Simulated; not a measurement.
**AlBH₂ (triplet): trial inputs and their diagnosis at distance B1–Al2 = 4.176 Å**

2 inputs are run for AlBH₂ (triplet) as typed; the log has to tell whether the result can be used and what must change.

Program: an electronic-structure code, Gaussian basis. Level of theory: the settings change from run to run. These are calculated values, not measurements.

16 further runs of the same task are left out: 10 that didn't finish, 6 set aside as unsound or not needed.

**1. The system**

The geometry derives from a PBE0/def2-TZVP stationary point (not a proven minimum). One bond is set to the value named and the two fragments are kept rigid.

4 atoms, charge 0, spin multiplicity 3.

Atoms are counted from 1 here; the program's logs count them from 0.

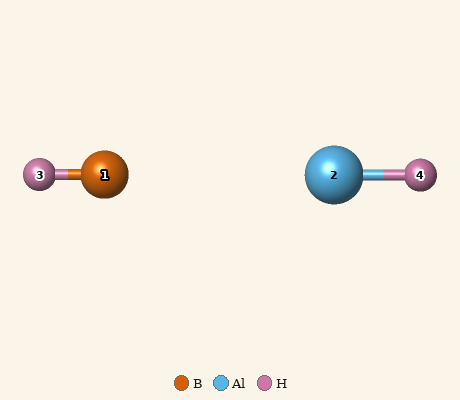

The structure; boron orange, aluminium blue, hydrogen pink; atoms are numbered from 1 in the order of the file.

**2. Attempt 1**

Input file in.yaml:

```yaml
crystal:
  periodic: [false, false, false]
  atoms:
    - {symbol: B, position_ang: [0.000000, 0.000000, 2.184922]}
    - {symbol: Al, position_ang: [0.000000, 0.000000, -1.991078]}
    - {symbol: H, position_ang: [0.000000, 0.000000, 3.368010]}
    - {symbol: H, position_ang: [0.000000, 0.000000, -3.561856]}
basis:
  gaussian: {orbitals: 6-31G}
magnetization: {spin_polarized: false, initial_magnetization: 2}
hamiltonian: {pseudopotentials: {relativity: scalar}}
correlation: {method: fic_mrcisd_q_relaxed, electrons: outside_noble_gas, active_space: {window: {electrons: 4, orbitals: 3}, states: [{multiplicity: 3, weights: [0.5, 1, 0.5]}]}}
```

Started as:

```sh
dft run in.yaml --threads 1 --pin off --events-out ev --progress --plain --max-ram 2393MiB
```

Standard output:

```text
Functional definition: HF
  name "HF"
  cite "Fock, Z. Phys. 61, 126 (1930) doi:10.1007/BF01340294"
  parent pbe
  exchange = exact_x
  correlation = 0
536 factors; integrals over basis functions are off by at most 1.5e-7 eV
mean field evaluation 1: about -7287.0320 eV, gradient 9.3e0 eV
mean field evaluation 2: about -7287.0326 eV, gradient 9.3e0 eV
mean field evaluation 4: about -7288.6609 eV, gradient 3.8e0 eV
mean field evaluation 8: about -7289.8733 eV, gradient 1.5e-1 eV
mean field evaluation 16: about -7289.1232 eV, gradient 8.4e0 eV
mean field evaluation 32: about -7289.2272 eV, gradient 4.4e0 eV
mean field evaluation 64: about -7289.8738 eV, gradient 7.5e-6 eV
mean field -7290.65909524 eV, -267.9267799637 hartree, gradient 1.9e-6 eV, S^2 2.000000; 5 other end points of the search recorded, 0 dependent functions left out
[... 1 line left out ...]
state -7288.13742942 eV, -267.8341104543 hartree
state -7286.88148309 eV, -267.7879552780 hartree
state -7285.30488805 eV, -267.7300164789 hartree
contracted CI cycle   1: correlation 0.00000000 eV, 0.0000000000 hartree, residual 9.83e0 eV
contracted CI cycle   2: correlation -3.44598555 eV, -0.1266376333 hartree, residual 2.62e0 eV
contracted CI cycle   3: correlation -3.76001702 eV, -0.1381780767 hartree, residual 9.29e-1 eV
contracted CI cycle   4: correlation -3.80592428 eV, -0.1398651376 hartree, residual 4.73e-1 eV
contracted CI cycle   5: correlation -3.82066401 eV, -0.1404068126 hartree, residual 3.07e-1 eV
contracted CI cycle   6: correlation -3.82801888 eV, -0.1406770991 hartree, residual 2.17e-1 eV
contracted CI cycle   7: correlation -3.83062849 eV, -0.1407730005 hartree, residual 1.12e-1 eV
contracted CI cycle   8: correlation -3.83108120 eV, -0.1407896373 hartree, residual 5.31e-2 eV
contracted CI cycle   9: correlation -3.83115726 eV, -0.1407924325 hartree, residual 2.16e-2 eV
contracted CI cycle  10: correlation -3.83117237 eV, -0.1407929879 hartree, residual 7.48e-3 eV
contracted CI cycle  11: correlation -3.83117423 eV, -0.1407930563 hartree, residual 2.48e-3 eV
contracted CI cycle  12: correlation -3.83117444 eV, -0.1407930639 hartree, residual 9.41e-4 eV
contracted CI cycle  13: correlation -3.83117447 eV, -0.1407930649 hartree, residual 3.89e-4 eV
state -7288.13742942 eV, -267.8341104543 hartree; corrected -7293.54371050 eV, -268.0327876195 hartree
contracted CI cycle   1: correlation 0.00000000 eV, 0.0000000000 hartree, residual 9.97e0 eV
contracted CI cycle   2: correlation -3.94318487 eV, -0.1449093711 hartree, residual 2.92e0 eV
contracted CI cycle   3: correlation -4.34639272 eV, -0.1597269865 hartree, residual 1.07e0 eV
contracted CI cycle   4: correlation -4.41443124 eV, -0.1622273558 hartree, residual 6.16e-1 eV
contracted CI cycle   5: correlation -4.45314516 eV, -0.1636500662 hartree, residual 5.94e-1 eV
contracted CI cycle   6: correlation -4.48632989 eV, -0.1648695825 hartree, residual 6.22e-1 eV
contracted CI cycle   7: correlation 4.71858318 eV, 0.1734047334 hartree, residual 1.24e1 eV
contracted CI cycle   8: correlation 3.72676368 eV, 0.1369560391 hartree, residual 1.09e1 eV
contracted CI cycle   9: correlation -4.19533932 eV, -0.1541758762 hartree, residual 2.17e0 eV
contracted CI cycle  10: correlation -4.44656077 eV, -0.1634080944 hartree, residual 8.90e-1 eV
contracted CI cycle  11: correlation -4.48720361 eV, -0.1649016912 hartree, residual 4.31e-1 eV
contracted CI cycle  12: correlation -4.49958994 eV, -0.1653568805 hartree, residual 2.99e-1 eV
contracted CI cycle  13: correlation -4.51024839 eV, -0.1657485713 hartree, residual 3.35e-1 eV
contracted CI cycle  14: correlation -4.51905346 eV, -0.1660721516 hartree, residual 2.65e-1 eV
contracted CI cycle  15: correlation 4.48152376 eV, 0.1646929605 hartree, residual 1.24e1 eV
contracted CI cycle  16: correlation 3.11935300 eV, 0.1146341083 hartree, residual 9.41e0 eV
contracted CI cycle  17: correlation -4.26606754 eV, -0.1567750904 hartree, residual 2.23e0 eV
[... 541 lines left out ...]
contracted CI cycle 258: correlation 4.04884819 eV, 0.1487924264 hartree, residual 1.17e1 eV
contracted CI cycle 259: correlation -4.72395963 eV, -0.1736023144 hartree, residual 1.57e-4 eV
contracted CI cycle 260: correlation 4.04884819 eV, 0.1487924264 hartree, residual 1.17e1 eV
contracted CI cycle 261: correlation -4.72395963 eV, -0.1736023144 hartree, residual 1.57e-4 eV
contracted CI cycle 262: correlation 4.04884819 eV, 0.1487924264 hartree, residual 1.17e1 eV
contracted CI cycle 263: correlation -4.72395963 eV, -0.1736023144 hartree, residual 1.57e-4 eV
contracted CI cycle 264: correlation 4.04884819 eV, 0.1487924264 hartree, residual 1.17e1 eV
contracted CI cycle 265: correlation -4.72395963 eV, -0.1736023144 hartree, residual 1.57e-4 eV
contracted CI cycle 266: correlation 4.04884819 eV, 0.1487924264 hartree, residual 1.17e1 eV
contracted CI cycle 267: correlation -4.72395963 eV, -0.1736023144 hartree, residual 1.57e-4 eV
contracted CI cycle 268: correlation 4.04884819 eV, 0.1487924264 hartree, residual 1.17e1 eV
contracted CI cycle 269: correlation -4.72395963 eV, -0.1736023144 hartree, residual 1.57e-4 eV
contracted CI cycle 270: correlation 4.04884819 eV, 0.1487924264 hartree, residual 1.17e1 eV
contracted CI cycle 271: correlation -4.72395963 eV, -0.1736023144 hartree, residual 1.57e-4 eV
contracted CI cycle 272: correlation 4.04884819 eV, 0.1487924264 hartree, residual 1.17e1 eV
contracted CI cycle 273: correlation -4.72395963 eV, -0.1736023144 hartree, residual 1.57e-4 eV
contracted CI cycle 274: correlation 4.04884819 eV, 0.1487924264 hartree, residual 1.17e1 eV
contracted CI cycle 275: correlation -4.72395963 eV, -0.1736023144 hartree, residual 1.57e-4 eV
contracted CI cycle 276: correlation 4.04884819 eV, 0.1487924264 hartree, residual 1.17e1 eV
contracted CI cycle 277: correlation -4.72395963 eV, -0.1736023144 hartree, residual 1.57e-4 eV
contracted CI cycle 278: correlation 4.04884819 eV, 0.1487924264 hartree, residual 1.17e1 eV
contracted CI cycle 279: correlation -4.72395963 eV, -0.1736023144 hartree, residual 1.57e-4 eV
contracted CI cycle 280: correlation 4.04884819 eV, 0.1487924264 hartree, residual 1.17e1 eV
contracted CI cycle 281: correlation -4.72395963 eV, -0.1736023144 hartree, residual 1.57e-4 eV
contracted CI cycle 282: correlation 4.04884819 eV, 0.1487924264 hartree, residual 1.17e1 eV
contracted CI cycle 283: correlation -4.72395963 eV, -0.1736023144 hartree, residual 1.57e-4 eV
contracted CI cycle 284: correlation 4.04884819 eV, 0.1487924264 hartree, residual 1.17e1 eV
contracted CI cycle 285: correlation -4.72395963 eV, -0.1736023144 hartree, residual 1.57e-4 eV
contracted CI cycle 286: correlation 4.04884819 eV, 0.1487924264 hartree, residual 1.17e1 eV
contracted CI cycle 287: correlation -4.72395963 eV, -0.1736023144 hartree, residual 1.57e-4 eV
contracted CI cycle 288: correlation 4.04884819 eV, 0.1487924264 hartree, residual 1.17e1 eV
contracted CI cycle 289: correlation -4.72395963 eV, -0.1736023144 hartree, residual 1.57e-4 eV
contracted CI cycle 290: correlation 4.04884819 eV, 0.1487924264 hartree, residual 1.17e1 eV
contracted CI cycle 291: correlation -4.72395963 eV, -0.1736023144 hartree, residual 1.57e-4 eV
contracted CI cycle 292: correlation 4.04884819 eV, 0.1487924264 hartree, residual 1.17e1 eV
contracted CI cycle 293: correlation -4.72395963 eV, -0.1736023144 hartree, residual 1.57e-4 eV
contracted CI cycle 294: correlation 4.04884819 eV, 0.1487924264 hartree, residual 1.17e1 eV
contracted CI cycle 295: correlation -4.72395963 eV, -0.1736023144 hartree, residual 1.57e-4 eV
contracted CI cycle 296: correlation 4.04884819 eV, 0.1487924264 hartree, residual 1.17e1 eV
contracted CI cycle 297: correlation -4.72395963 eV, -0.1736023144 hartree, residual 1.57e-4 eV
contracted CI cycle 298: correlation 4.04884819 eV, 0.1487924264 hartree, residual 1.17e1 eV
contracted CI cycle 299: correlation -4.72395963 eV, -0.1736023144 hartree, residual 1.57e-4 eV
contracted CI cycle 300: correlation 4.04884819 eV, 0.1487924264 hartree, residual 1.17e1 eV
state -7285.30488805 eV, -267.7300164789 hartree; corrected -7277.78449902 eV, -267.4536472795 hartree
WARN: the results are in doubt because the state at -7286.88148309 eV, -267.7879552780 hartree has the weight 0.40 in contracted CI; more orbitals belong in the active space
WARN: the results are in doubt because the states' residual is 1.3e1 eV, above 1.4e-3 eV
WARN: the results are in doubt because the states' residual is 1.2e1 eV, above 1.4e-3 eV
Total energy: -7278.51288801 eV, -267.4804150812 hartree
Relativity: scalar
In doubt: the state at -7286.88148309 eV, -267.7879552780 hartree has the weight 0.40 in contracted CI; more orbitals belong in the active space
In doubt: the states' residual is 1.3e1 eV, above 1.4e-3 eV
In doubt: the states' residual is 1.2e1 eV, above 1.4e-3 eV
```

Wall time 3.5 s (1 thread of Arm Neoverse V2, shared host).

**Diagnosis.** The run did not converge.

**3. Attempt 2**

Input file in.yaml:

```yaml
crystal:
  periodic: [false, false, false]
  atoms:
    - {symbol: B, position_ang: [0.000000, 0.000000, 2.184922]}
    - {symbol: Al, position_ang: [0.000000, 0.000000, -1.991078]}
    - {symbol: H, position_ang: [0.000000, 0.000000, 3.368010]}
    - {symbol: H, position_ang: [0.000000, 0.000000, -3.561856]}
basis:
  gaussian: {orbitals: aug-cc-pVDZ}
magnetization: {spin_polarized: false, initial_magnetization: 2}
correlation: {method: mp2, frozen_orbitals: {B: 20}}
accuracy: high
output: {forces: true}
```

Same command.

Standard output:

```text
Functional definition: HF
  name "HF"
  cite "Fock, Z. Phys. 61, 126 (1930) doi:10.1007/BF01340294"
  parent pbe
  exchange = exact_x
  correlation = 0
Error: "frozen_orbitals" has no count for Al
```

Wall time 0.03 s (1 thread of Arm Neoverse V2, shared host).

Diagnosis: The run was refused. The frozen-orbital counts are incomplete or too large. Cure: leave frozen_orbitals out, or give each element a count that its core has.

**4. Summary**

```tsv
attempt	level	ended	cause	time
1	MRCISD+Q(relaxed)(4,3)/6-31G	not converged	see the log	3.5 s
2	MP2 on ROHF/aug-cc-pVDZ	refused	the frozen-orbital counts are incomplete or too large	0.03 s
```

1 not converged, 1 refused.
